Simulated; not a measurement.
**TaSiH3+ (sextet): geometry optimisation**

Where does this start of TaSiH3+ (sextet) end when it is relaxed?

Method: UKS PBE0/def2-TZVP; program: unnamed code, Gaussian basis.

### Step 1. The starting structure

5 atoms, charge 1, spin multiplicity 6.

Atoms are counted from 1 here; the program's logs count them from 0.

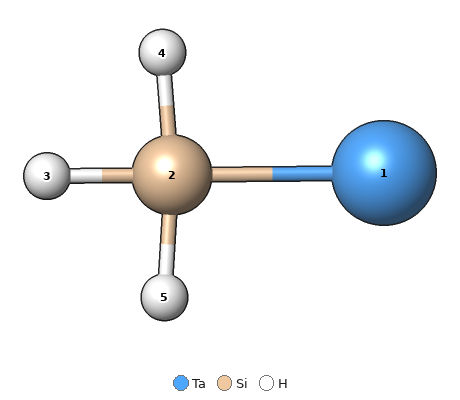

As it starts; tantalum blue, silicon light orange, hydrogen white; atoms are numbered from 1 in the order of the file.

Coordinates:

```xyz
5

Ta   -0.3803    0.1210    0.0017
Si    2.1568   -0.6863   -0.0094
H     3.6502   -1.1616   -0.0159
H     2.2666   -0.7126    1.5160
H     2.2495   -0.7245   -1.5357
```

The start was built by rule and, where that kept it together, relaxed with GFN2-xTB. Sticks and bond lists go by distance. No spin-orbit coupling is included. Elements past krypton take def2 core potentials. 

### Step 2. The run

The input, in.yaml:

```yaml
crystal:
  periodic: [false, false, false]
  atoms:
    - {symbol: Ta, position_ang: [-0.380256, 0.121005, 0.001658]}
    - {symbol: Si, position_ang: [2.156824, -0.686344, -0.009404]}
    - {symbol: H, position_ang: [3.650217, -1.161570, -0.015916]}
    - {symbol: H, position_ang: [2.266565, -0.712575, 1.516029]}
    - {symbol: H, position_ang: [2.249460, -0.724512, -1.535720]}
basis:
  gaussian: {orbitals: def2-TZVP}
total_charge: 1
magnetization: {spin_polarized: true, initial_magnetization: 5}
hamiltonian: {xc: pbe0}
relax: {f_tol: 0.004, max_steps: 80}
```

Command:

```sh
> dft run in.yaml --threads 1 --pin off --events-out ev --progress --plain --max-ram 2176MiB
```

Output, shortened:

```text
Functional definition: PBE0
  name "PBE0"
  cite "Adamo & Barone, J. Chem. Phys. 110, 6158 (1999) doi:10.1063/1.478522"
  cite "Perdew, Burke & Ernzerhof, Phys. Rev. Lett. 77, 3865 (1996) doi:10.1103/PhysRevLett.77.3865"
  parent pbe
[...]
808 factors; their error is unknown
[...]
mean field -9460.34985146 eV, -347.6614445857 hartree, gradient 4.3e-9 eV, S^2 8.758538; 5 other end points of the search recorded, 0 dependent functions left out
[...]
reference -9460.34988752 eV, -347.6614459108 hartree; 17, 12 occupied and 78, 83 virtual orbitals, 808 factors
relax step   1: F+E_penalty+E_count = -9460.34985146 eV  Δ(F+E_penalty+E_count) = +0.000e0 eV  max|allowed force component| = 1.115e0 eV/Å  Δτ_max = 0.0000 Å  (283 SCF iters, accepted)
[...]
WARN: the results are in doubt because the forces break the atoms' symmetry
[...]
relax step   4: F+E_penalty+E_count = -9461.15134734 eV  Δ(F+E_penalty+E_count) = -1.424e-1 eV  max|allowed force component| = 4.728e-1 eV/Å  Δτ_max = 0.0974 Å  (69 SCF iters, accepted)
[...]
relax step   7: F+E_penalty+E_count = -9461.64722760 eV  Δ(F+E_penalty+E_count) = -1.263e-1 eV  max|allowed force component| = 4.956e-1 eV/Å  Δτ_max = 0.1573 Å  (76 SCF iters, accepted)
[...]
relax step  10: F+E_penalty+E_count = -9461.75282903 eV  Δ(F+E_penalty+E_count) = -2.032e-2 eV  max|allowed force component| = 1.291e-1 eV/Å  Δτ_max = 0.0763 Å  (51 SCF iters, accepted)
[...]
relax step  12: F+E_penalty+E_count = -9461.75327393 eV  Δ(F+E_penalty+E_count) = -4.577e-5 eV  max|allowed force component| = 4.198e-3 eV/Å  Δτ_max = 0.0022 Å  (48 SCF iters, accepted)
[...]
relax step  13: F+E_penalty+E_count = -9461.75327617 eV  Δ(F+E_penalty+E_count) = -2.241e-6 eV  max|allowed force component| = 8.007e-4 eV/Å  Δτ_max = 0.0006 Å  (38 SCF iters, accepted)
808 factors; their error is unknown
[...]
mean field -9461.75327617 eV, -347.7130194925 hartree, gradient 2.0e-5 eV, S^2 8.757042; 5 other end points of the search recorded, 0 dependent functions left out
[...]
reference -9461.75331291 eV, -347.7130208428 hartree; 17, 12 occupied and 78, 83 virtual orbitals, 808 factors
Total energy: -9461.75331291 eV, -347.7130208428 hartree
Atom 0 at     0.063905    -0.023358    -0.531010 Å, force     0.000381    -0.000122    -0.000170 eV/Å
Atom 1 at     2.357574    -0.748727     0.253123 Å, force    -0.000197     0.000059    -0.000626 eV/Å
Atom 2 at     3.678902    -1.171988    -0.242695 Å, force    -0.000157     0.000048    -0.000314 eV/Å
Atom 3 at     2.166043    -0.679372     1.729854 Å, force    -0.000067     0.000026     0.000801 eV/Å
Atom 4 at     1.676386    -0.540551    -1.252625 Å, force     0.000041    -0.000011     0.000310 eV/Å
Dipole moment:     0.219676    -0.069050     0.149152 e Å
```

Wall time 81 s (1 thread of Intel Xeon 6975P-C, shared host); peak memory 0.29 GiB.

The steps of the relaxation: (the energy doesn't fall at every step)

| step | energy from step 1 (eV) | largest force component (eV/Å) |
| --- | --- | --- |
| 1 | 0.0000 | 1.1145 |
| 2 | -0.3577 | 1.4000 |
| 3 | -0.6591 | 0.8324 |
| 4 | -0.8015 | 0.4728 |
| 5 | -0.9906 | 0.6583 |
| 6 | -1.1711 | 0.7625 |
| 7 | -1.2974 | 0.4956 |
| 8 | -1.3827 | 0.2963 |
| 9 | -1.3549 | 1.1993 |
| 10 | -1.4030 | 0.1291 |
| 11 | -1.4034 | 0.0223 |
| 12 | -1.4034 | 0.0042 |
| 13 | -1.4034 | 0.0008 |

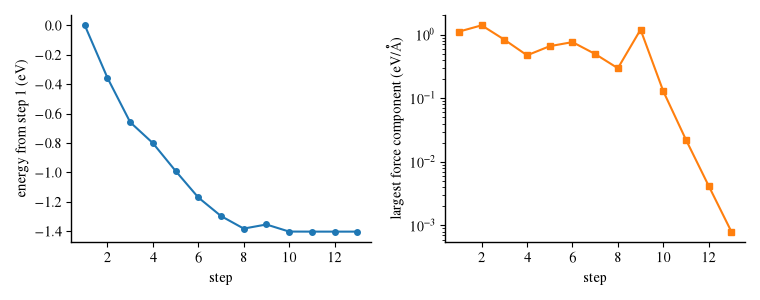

Energy and force, step by step.

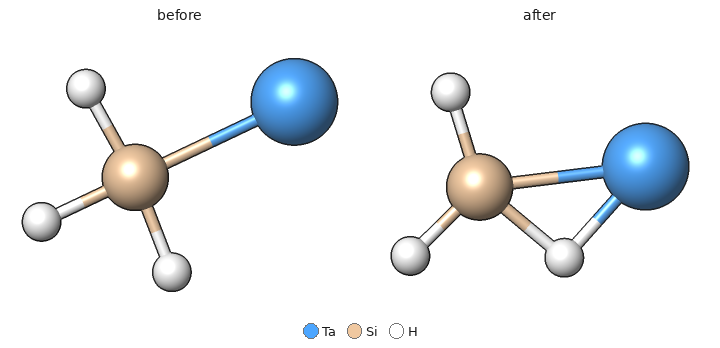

The geometry before (left) and after (right).

Bonds that changed most:

| bond | before (Å) | after (Å) | change (Å) |
| --- | --- | --- | --- |
| Ta1–H5 | 3.161 | 1.841 | -1.321 |
| Si2–H5 | 1.530 | 1.666 | +0.136 |
| Ta1–Si2 | 2.662 | 2.530 | -0.132 |
| Si2–H3 | 1.567 | 1.473 | -0.094 |
| Si2–H4 | 1.530 | 1.491 | -0.039 |

Mulliken charges at the end point, from the report:

| atom | value (e) |
| --- | --- |
| Ta1 | 0.59 |
| Si2 | 0.06 |
| H3 | 0.11 |
| H4 | 0.13 |
| H5 | 0.12 |

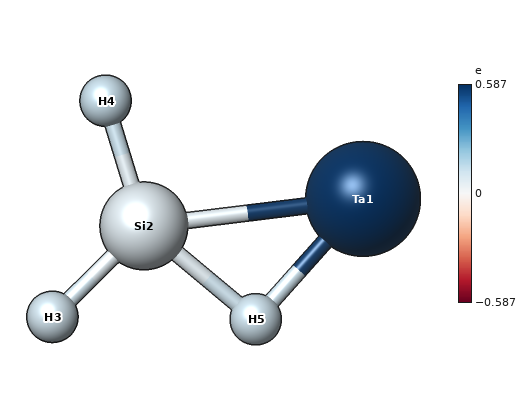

Mulliken charges at the end point, from the report, as colours on the atoms.

At the end: Bond lengths: Ta1–Si2 2.530 Å, Ta1–H5 1.841 Å, Si2–H3 1.473 Å, Si2–H4 1.491 Å, Si2–H5 1.666 Å. Angles: Si2–Ta1–H5 41.1°, Ta1–Si2–H3 142.3°, Ta1–Si2–H4 100.2°, Ta1–Si2–H5 46.6°, H3–Si2–H4 117.5°, H3–Si2–H5 95.6°, H4–Si2–H5 146.8°, Ta1–H5–Si2 92.2°.

### Step 3. What came out

```
                  quantity          value
                     steps             13
             energy gained       1.403 eV
shift from the start (rms)        0.481 Å
              total energy  -9461.7533 eV
                      ⟨S²⟩          8.757
```

By distance, Ta1–H5 formed. Ta1–H5 went from 3.161 to 1.841 Å. No vibrations were run, so this is a stationary point, not a proven minimum, and this spin need not be the ground state's.
